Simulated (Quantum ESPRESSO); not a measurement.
# Which axis? Three views of TiTe₂

TiTe₂ in the trigonal space group P3̄m1, a = 3.671 Å and c = 6.334 Å. Cell and atoms were relaxed with LDA in Quantum ESPRESSO.

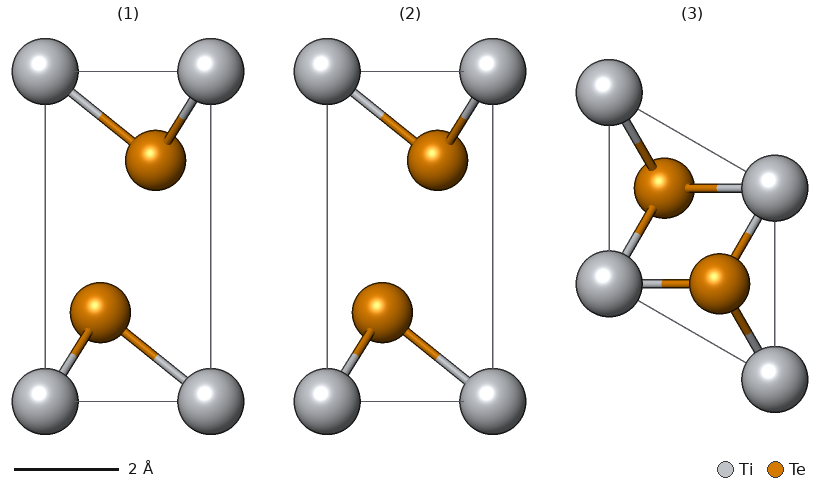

## Read from the plot

1. Which panel looks down c?

## Answers

1. Panel (3). Down c the outline of a hexagonal cell is a rhombus with angles of 60° and 120°, 3.67 Å on a side. The other two show rectangles of 3.18 by 6.33 Å, since a and b make an angle of 120° and so one of them is seen foreshortened.

Atoms that lie behind one another merge in such a view: the 10 balls drawn show at 6 places down a, 6 places down b and 6 places down c.

Cost of the run (Quantum ESPRESSO's pw.x, cell relaxation, LDA, TiTe2, 3 atoms, k-mesh 9×9×6, cutoff 1142.9 eV): 8.5 min of wall time on 4 MPI ranks of Intel Xeon at 2.30GHz, shared host.

[This study's Quantum ESPRESSO runs used version 7.5.]
